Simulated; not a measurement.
**Run report: Na, elastic-constant calculation**

- system: Na (1 atom in the cell)
- method: DFT, PBEsol, all-electron LAPW, no spin polarisation

The structure derives from an entry of the Crystallography Open Database. Figures and captions count atoms from 1; the log counts them from 0 in places.

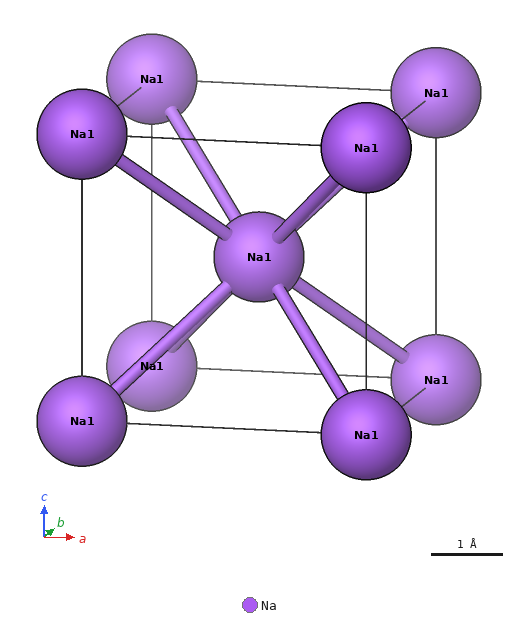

Figure 1. The structure (ball-and-stick view of the cell 2 times as large as that of the calculation, set on its symmetry axes, seen slightly off an axis; atoms are numbered from 1 in the order of the input). Near neighbours in the crystal (not all of them lie inside the picture): Na has 8 Na at 3.61 Å.

**Input file**
```yaml
crystal:
  lattice:
    - [-2.08510313459, 2.08510313459, 2.08510313459]
    - [2.08510313459, -2.08510313459, 2.08510313459]
    - [2.08510313459, 2.08510313459, -2.08510313459]
  atoms:
    - { symbol: Na, position: [0.0, 0.0, 0.0] }
kpoints:
  mp_grid: { grid: [16, 16, 16] }
scf:
  occupations: { method: fermi_dirac, width: 0.08 }
  mixing: { preconditioner: none }
hamiltonian:
  xc: pbesol
  pseudopotentials: { kind: all_electron, lapw: { basis_error: 0.001 } }
elastic:
  mode: relaxed_ion
  stencil: two_point
  amplitude: 0.008
```

Command:
```bash
dft run input.yaml --threads 1 --pin off --max-ram 2560MiB --backend cpu --events-out ev --progress --plain --runs-dir out
```

**Output**
```
LAPW: plane waves up to 4.833 Å⁻¹, error target 1.0e-3 eV per atom; small_component_spin mean_spin; Na in spheres of 1.752 Å, 9 of its electrons in bands, Dirac shells [] (how accurate: hamiltonian.pseudopotentials.lapw.basis_error, Limitations)
Engine: dft, x86_64-unknown-linux-gnu
Pseudopotentials: kind: all_electron
Pseudopotential: Na, LAPW, valence charge 9, lapw/all_electron/scalar/gaussian/Na, Koelling and Harmon's equation, gaussian nucleus
Functional definition: PBEsol
  exchange = pbesol_x
  correlation = pbesol_c
Crystal: 1 atoms, lattice volume = 36.261 Å³
Basis set: ecut = 88.99202912173936 eV, 79 PW (Γ), exchange–correlation at level 2
Bands: 9, of which v1, the nominal top of the filled ones, is band 5 counted from 1 (4 counted from 0)
Symmetry: 48 space group operations
Space group: Im-3m (ITA 229), of the structure as read, at distance tolerance 3.3e-5 Å
k-points: 145 of 4096
Non-local potential: Na, projectors of the file, none
Initial density: superposition of atomic densities (chi_scale 0.1, normalization cell)
Initial wavefunctions: plane waves of lowest kinetic energy (no species holds an atomic orbital)
Functional: x = pbesol(κ = 0.804, μ = 0.12345679012345678), c = pbesol(β = 0.046)
iter 1 solved again at ethr=2.44e-5 eV; its pass at ethr=1.00e-1 eV (dr2=2.19e-3 eV) is discarded
SCF iter   1: F=—  HF=-4409.541045 eV  |F-HF|=—  |Δ(HF+E_count)|=         —  Δρ=2.14e-3  dr2=2.19e-3  ethr=2.44e-5  ⟨swp⟩=4.1  Hψ=10141  notcnv=0
SCF iter   2: F=—  HF=-4409.539397 eV  |F-HF|=—  |Δ(HF+E_count)|=   1.65e-3  Δρ=1.05e-3  dr2=5.30e-4  ethr=2.44e-5  ⟨swp⟩=2.0  Hψ=3680  notcnv=0
iter 3 solved again at ethr=1.02e-7 eV; its pass at ethr=5.89e-6 eV (dr2=9.22e-6 eV) is discarded
SCF iter   3: F=—  HF=-4409.539287 eV  |F-HF|=—  |Δ(HF+E_count)|=   1.09e-4  Δρ=1.39e-4  dr2=9.22e-6  ethr=1.02e-7  ⟨swp⟩=2.0  Hψ=6241  notcnv=0
SCF iter   4: F=—  HF=-4409.539253 eV  |F-HF|=—  |Δ(HF+E_count)|=   3.46e-5  Δρ=9.39e-6  dr2=4.25e-8  ethr=1.02e-7  ⟨swp⟩=2.0  Hψ=3680  notcnv=0
SCF iter   5: F=—  HF=-4409.539253 eV  |F-HF|=—  |Δ(HF+E_count)|=   1.41e-7  Δρ=5.18e-7  dr2=1.32e-10  ethr=4.73e-10  ⟨swp⟩=2.0  Hψ=3686  notcnv=0
SCF iter   6: F=—  HF=-4409.539253 eV  |F-HF|=—  |Δ(HF+E_count)|=   1.67e-9  Δρ=3.78e-8  dr2=7.11e-13  ethr=1.47e-12  ⟨swp⟩=2.6  Hψ=3768  notcnv=0
SCF iter   7: F=-4409.539253 eV  HF=-4409.539253 eV  |F-HF|=1.82e-12  |Δ(HF+E_count)|=  1.82e-11  Δρ=7.20e-10  dr2=2.44e-16  ethr=1.00e-12  ⟨swp⟩=2.0  Hψ=3680  notcnv=0
SCF 1 converged in 7 iterations: F = -4409.539253 eV  dr2 = 2.44e-16
Crystal: 1 atoms, lattice volume = 35.971 Å³
Basis set: ecut = 89.469840105038 eV, 79 PW (Γ), exchange–correlation at level 2
Symmetry: 16 space group operations
k-points: 349 of 4096
Initial density: handed on by an earlier stage of this run
Initial wavefunctions: plane waves of lowest kinetic energy (no species holds an atomic orbital; no wavefunctions were taken with the density)
iter 1 solved again at ethr=9.82e-10 eV; its pass at ethr=1.00e-1 eV (dr2=8.84e-8 eV) is discarded
SCF iter   1: F=—  HF=-4409.539159 eV  |F-HF|=—  |Δ(HF+E_count)|=         —  Δρ=1.34e-5  dr2=7.87e-8  ethr=9.82e-10  ⟨swp⟩=8.1  Hψ=33856  notcnv=1
SCF iter   2: F=—  HF=-4409.539159 eV  |F-HF|=—  |Δ(HF+E_count)|=   5.45e-8  Δρ=6.93e-6  dr2=2.10e-8  ethr=8.74e-10  ⟨swp⟩=2.0  Hψ=8854  notcnv=0
iter 3 solved again at ethr=1.17e-12 eV; its pass at ethr=2.33e-10 eV (dr2=1.05e-10 eV) is discarded
SCF iter   3: F=—  HF=-4409.539159 eV  |F-HF|=—  |Δ(HF+E_count)|=   2.65e-8  Δρ=5.04e-7  dr2=1.05e-10  ethr=1.17e-12  ⟨swp⟩=2.1  Hψ=15269  notcnv=0
SCF iter   4: F=—  HF=-4409.539159 eV  |F-HF|=—  |Δ(HF+E_count)|=   1.56e-9  Δρ=8.21e-8  dr2=2.40e-12  ethr=1.17e-12  ⟨swp⟩=2.6  Hψ=9053  notcnv=0
SCF iter   5: F=-4409.539159 eV  HF=-4409.539159 eV  |F-HF|=9.09e-13  |Δ(HF+E_count)|=  5.00e-11  Δρ=3.64e-9  dr2=5.79e-15  ethr=1.00e-12  ⟨swp⟩=2.0  Hψ=8854  notcnv=0
SCF 2 converged in 5 iterations: F = -4409.539159 eV  dr2 = 5.79e-15
Crystal: 1 atoms, lattice volume = 36.551 Å³
Basis set: ecut = 88.52054679054051 eV, 79 PW (Γ), exchange–correlation at level 2
iter 1 solved again at ethr=1.39e-9 eV; its pass at ethr=1.00e-1 eV (dr2=1.25e-7 eV) is discarded
SCF iter   1: F=—  HF=-4409.539216 eV  |F-HF|=—  |Δ(HF+E_count)|=         —  Δρ=1.31e-5  dr2=7.80e-8  ethr=1.39e-9  ⟨swp⟩=8.0  Hψ=33584  notcnv=0
SCF iter   2: F=—  HF=-4409.539216 eV  |F-HF|=—  |Δ(HF+E_count)|=   6.50e-8  Δρ=6.80e-6  dr2=2.09e-8  ethr=8.67e-10  ⟨swp⟩=2.0  Hψ=8860  notcnv=0
iter 3 solved again at ethr=1.00e-12 eV; its pass at ethr=2.32e-10 eV (dr2=7.35e-11 eV) is discarded
SCF iter   3: F=—  HF=-4409.539216 eV  |F-HF|=—  |Δ(HF+E_count)|=   2.35e-8  Δρ=4.14e-7  dr2=7.36e-11  ethr=1.00e-12  ⟨swp⟩=2.0  Hψ=15277  notcnv=0
SCF iter   4: F=—  HF=-4409.539216 eV  |F-HF|=—  |Δ(HF+E_count)|=  6.22e-10  Δρ=7.56e-8  dr2=2.09e-12  ethr=1.00e-12  ⟨swp⟩=2.4  Hψ=9012  notcnv=0
SCF iter   5: F=-4409.539216 eV  HF=-4409.539216 eV  |F-HF|=1.82e-12  |Δ(HF+E_count)|=  2.09e-11  Δρ=3.65e-9  dr2=5.64e-15  ethr=1.00e-12  ⟨swp⟩=2.0  Hψ=8860  notcnv=0
SCF 3 converged in 5 iterations: F = -4409.539216 eV  dr2 = 5.64e-15
Basis set: ecut = 88.99297838270684 eV, 79 PW (Γ), exchange–correlation at level 2
Symmetry: 8 space group operations
k-points: 621 of 4096
iter 1 solved again at ethr=1.81e-9 eV; its pass at ethr=1.00e-1 eV (dr2=1.63e-7 eV) is discarded
SCF iter   1: F=—  HF=-4409.539204 eV  |F-HF|=—  |Δ(HF+E_count)|=         —  Δρ=1.36e-5  dr2=9.84e-8  ethr=1.81e-9  ⟨swp⟩=7.8  Hψ=59402  notcnv=1
SCF iter   2: F=—  HF=-4409.539204 eV  |F-HF|=—  |Δ(HF+E_count)|=   4.88e-8  Δρ=7.01e-6  dr2=2.63e-8  ethr=1.09e-9  ⟨swp⟩=2.0  Hψ=15791  notcnv=0
iter 3 solved again at ethr=1.00e-12 eV; its pass at ethr=2.92e-10 eV (dr2=2.20e-13 eV) is discarded
SCF iter   3: F=—  HF=-4409.539204 eV  |F-HF|=—  |Δ(HF+E_count)|=   1.80e-8  Δρ=3.22e-8  dr2=3.00e-13  ethr=1.00e-12  ⟨swp⟩=2.7  Hψ=27208  notcnv=0
eigensolver tolerance schedule calibrated: the retry pair's looser diagonalisation under-reported the residual by θ = 0.27 (0.11/decade); ethr = c·dr2/N_el runs at the constant in force after the calibration composes with the one it found (an armed cap, an earlier calibration), c = 8.5e-2
SCF iter   4: F=—  HF=-4409.539204 eV  |F-HF|=—  |Δ(HF+E_count)|=  1.36e-10  Δρ=1.44e-8  dr2=2.83e-14  ethr=1.00e-12  ⟨swp⟩=2.0  Hψ=15791  notcnv=0
SCF iter   5: F=-4409.539204 eV  HF=-4409.539204 eV  |F-HF|=3.64e-12  |Δ(HF+E_count)|=  2.00e-11  Δρ=6.08e-9  dr2=6.86e-15  ethr=1.00e-12  ⟨swp⟩=2.0  Hψ=15791  notcnv=0
SCF 4 converged in 5 iterations: F = -4409.539204 eV  dr2 = 6.86e-15
iter 1 solved again at ethr=1.16e-9 eV; its pass at ethr=1.00e-1 eV (dr2=1.05e-7 eV) is discarded
SCF iter   1: F=—  HF=-4409.539204 eV  |F-HF|=—  |Δ(HF+E_count)|=         —  Δρ=1.36e-5  dr2=9.84e-8  ethr=1.16e-9  ⟨swp⟩=8.0  Hψ=60172  notcnv=1
SCF iter   2: F=—  HF=-4409.539204 eV  |F-HF|=—  |Δ(HF+E_count)|=   4.88e-8  Δρ=7.02e-6  dr2=2.63e-8  ethr=1.09e-9  ⟨swp⟩=2.0  Hψ=15793  notcnv=0
iter 3 solved again at ethr=1.00e-12 eV; its pass at ethr=2.92e-10 eV (dr2=1.99e-13 eV) is discarded
SCF iter   3: F=—  HF=-4409.539204 eV  |F-HF|=—  |Δ(HF+E_count)|=   1.80e-8  Δρ=3.20e-8  dr2=2.73e-13  ethr=1.00e-12  ⟨swp⟩=2.7  Hψ=27207  notcnv=0
eigensolver tolerance schedule calibrated: the retry pair's looser diagonalisation under-reported the residual by θ = 0.27 (0.11/decade); ethr = c·dr2/N_el runs at the constant in force after the calibration composes with the one it found (an armed cap, an earlier calibration), c = 8.2e-2
SCF iter   4: F=—  HF=-4409.539204 eV  |F-HF|=—  |Δ(HF+E_count)|=  1.30e-10  Δρ=1.36e-8  dr2=2.48e-14  ethr=1.00e-12  ⟨swp⟩=2.0  Hψ=15791  notcnv=0
SCF iter   5: F=-4409.539204 eV  HF=-4409.539204 eV  |F-HF|=1.82e-12  |Δ(HF+E_count)|=  1.46e-11  Δρ=5.63e-9  dr2=6.77e-15  ethr=1.00e-12  ⟨swp⟩=2.0  Hψ=15791  notcnv=0
SCF 5 converged in 5 iterations: F = -4409.539204 eV  dr2 = 6.77e-15
SCF converged after 7 iterations
Free energy (F): -4409.539253 eV
Harris-Foulkes:  -4409.539253 eV  (|F-HF|=1.82e-12)
Internal energy: -4409.529716 eV  (E = F + TS)
E sigma→0 (E₀):  -4409.534484 eV
Entropy (-TS):   -0.009537 eV (-9.537 meV/atom)
Fermi energy:    1.660457 eV
--- Per-component energies (eV) ---
  E_band       = -240.736374
  E_kinetic    = 4411.115225
  E_xc         = -379.735278
  E_electrostatic = -8440.909662  (all electrons and nuclei)
  E_smearing   = -0.009537  (= −TS)
  E_closure    = 0.000000  (closes the sum)
  E_atoms      = -4408.143572  (free atoms, spherical and without spin; not in F)
  Σ components = -4409.539253   (vs F -4409.539253, Δ=0.00e0)
  Basis errors (estimates in eV, not in F): energy 2.8e-4 per atom: plane waves 2.8e-4 (1.5e-4 summed), levels above the bands 3.5e-46, relativity 2.3e-9, radial functions 1.7e-6, core shells 1.5e-17; eigenvalues (radial functions only) 1.4e-4; not estimated: angular momenta, meshes, grids; target (lapw.basis_error) 1.0e-3; muffin-tin radii Na 1.752 Å
--- Forces (eV/Å), atoms counted from 1 ---
  atom   1  Na    -0.00000000     0.00000000     0.00000000
  max |Σ_I F_I| component: 2.41e-32 eV/Å
--- Stress (GPa, compression-positive) ---
        0.014876       0.000000       0.000000
        0.000000       0.014876       0.000000
        0.000000       0.000000       0.014876
  P = ⅓ Tr σ = 0.0149 GPa (0.149 kbar)
--- Band table (eV; the first three rows and the last of 145) ---
  k-point 0: bands = ["-51.0739", "-23.1424", "-23.1424", "-23.1424", "-1.6591", "13.5174", "13.5174", "13.5174", "14.5415"]
  k-point 1: bands = ["-51.0739", "-23.1439", "-23.1429", "-23.1424", "-1.5893", "12.5522", "13.0389", "13.2477", "13.9257"]
  k-point 2: bands = ["-51.0736", "-23.1481", "-23.1443", "-23.1424", "-1.3806", "10.9048", "12.2806", "12.7298", "13.1760"]
  k-point 144: bands = ["-51.0699", "-23.1704", "-23.1704", "-23.1704", "6.2068", "6.2068", "6.6226", "6.6226", "6.6226"]
--- Elastic constants: 2 strain directions × 2 members + reference (group order 48) ---
  dense FFT box of the reference and of every strained cell: 12×12×12
  strains applied: 11, 23; error gains: componentwise 1.00 (the most a stress slope's error grows in a printed constant), spectral 1.73 (1 for all six strains in a standard setting)
  C = ∂σ_k/∂η_j (tension-positive GPa; Voigt order 11 22 33 23 13 12):
         9.011      7.339      7.339     -0.000     -0.000     -0.000
         7.339      9.011      7.339      0.000      0.000     -0.000
         7.339      7.339      9.011     -0.000     -0.000      0.000
        -0.000      0.000      0.000      6.742      0.000      0.000
        -0.000      0.000      0.000     -0.000      6.742     -0.000
         0.000     -0.000     -0.000     -0.000      0.000      6.742
  reference stress σ⁰ (GPa):     -0.015     -0.015     -0.015     -0.000     -0.000     -0.000
  no Pulay correction (none for the plane-wave cutoff is built on LAPW): the batch's stresses and constants are at fixed plane waves
  C* (energy form; C + prestress term) asymmetry max|C*_kj − C*_jk| = 4.441e-15 GPa — a small one proves nothing (zero by symmetry where the batch's group is 432, −43m or m−3m); a large one is finite-difference/SCF noise where every solve meets its electron count
  moduli (Voigt/Reuss/Hill, GPa): K = 7.90/7.90/7.90   G = 4.38/1.76/3.07   E = 8.16   ν = 0.328
  mechanically stable: yes (min eigenvalue of sym C = 1.67 GPa)
  where every solve meets its electron count the energy-path curvature estimates C_jj along a normal strain and C_jj − ¼(σ⁰_aa + σ⁰_bb) along a shear (ab), closely only under elastic.basis: deformed
  strain η (Voigt 11):  stress-route row diagonal C_11 = 9.01 GPa, energy-path curvature d²(F+E_count)/dδ²/Ω₀ = 9.01 GPa
         δ    σ_11 (GPa)             F (eV)   n_scf  n_hpsi   n_pw
    -8.000e-3      -0.0892       -4409.5391594       5   79340     79   relax 0 steps, max|allowed force component| 0.00e0 eV/Å
     8.000e-3       0.0549       -4409.5392160       5   79065     79   relax 0 steps, max|allowed force component| 0.00e0 eV/Å
  strain η (Voigt 23):  stress-route row diagonal C_44 = 6.74 GPa, energy-path curvature d²(F+E_count)/dδ²/Ω₀ = 6.75 GPa
         δ    σ_23 (GPa)             F (eV)   n_scf  n_hpsi   n_pw
    -8.000e-3      -0.0539       -4409.5392040       5  140157     79   relax 0 steps, max|allowed force component| 0.00e0 eV/Å
     8.000e-3       0.0539       -4409.5392040       5  140924     79   relax 0 steps, max|allowed force component| 0.00e0 eV/Å
```

**File elastic.tsv**
```
# convention: tension-positive GPa; Voigt order 11 22 33 23 13 12; engineering shear strains; stresses and constants hold the Pulay correction, whose part of sigma0, of c and of each member's stress the lines and columns named pulay_correction_..._gpa give (of
# sigma0_gpa = -1.4876220924e-2 -1.4876220924e-2 -1.4876220924e-2 -1.6791806077e-16 -5.7902779576e-17 -1.1580555915e-17
# pulay_correction_withheld = augmented_plane_waves
# c_energy_asymmetry_gpa = 4.4408920985e-15
# group_order = 48
# error_gain_componentwise = 1.0000000000e0	error_gain_spectral = 1.7320508076e0
# k_voigt_gpa = 7.8963001091e0	k_reuss_gpa = 7.8963001091e0	k_hill_gpa = 7.8963001091e0
# g_voigt_gpa = 4.3796585569e0	g_reuss_gpa = 1.7624790152e0	g_hill_gpa = 3.0710687861e0
# youngs_gpa = 8.1558661817e0	poisson = 3.2785468998e-1
# min_eigenvalue_gpa = 1.6722816050e0	stable = true
# k	c_k1_gpa	c_k2_gpa	c_k3_gpa	c_k4_gpa	c_k5_gpa	c_k6_gpa	c_energy_k1_gpa	c_energy_k2_gpa	c_energy_k3_gpa	c_energy_k4_gpa	c_energy_k5_gpa	c_energy_k6_gpa	pulay_correction_c_k1_gpa	pulay_correction_c_k2_gpa	pulay_correction_c_k3_gpa	pulay_correction_c_k4_gpa	pu
```

**Results in brief**

| quantity | value |
| --- | --- |
| outcome | converged |
| space group (tolerance 0.01 Å) | Im-3m (229) |
| electrons in bands (core shells apart) | 9 |
| free energy | −4409.5393 eV |
| Fermi energy | 1.660 eV |
| pressure | 0.01 GPa |
| largest force (length of the vector) | under 0.001 eV/Å |
| hardware | 1 thread of Intel Xeon (Sapphire Rapids), 16 GiB of memory available, shared host |
| wall time | 31 s |
| peak memory | 0.39 GiB |

**Notes**

Settings chosen away from the usual ones: scf.mixing.preconditioner = "none".
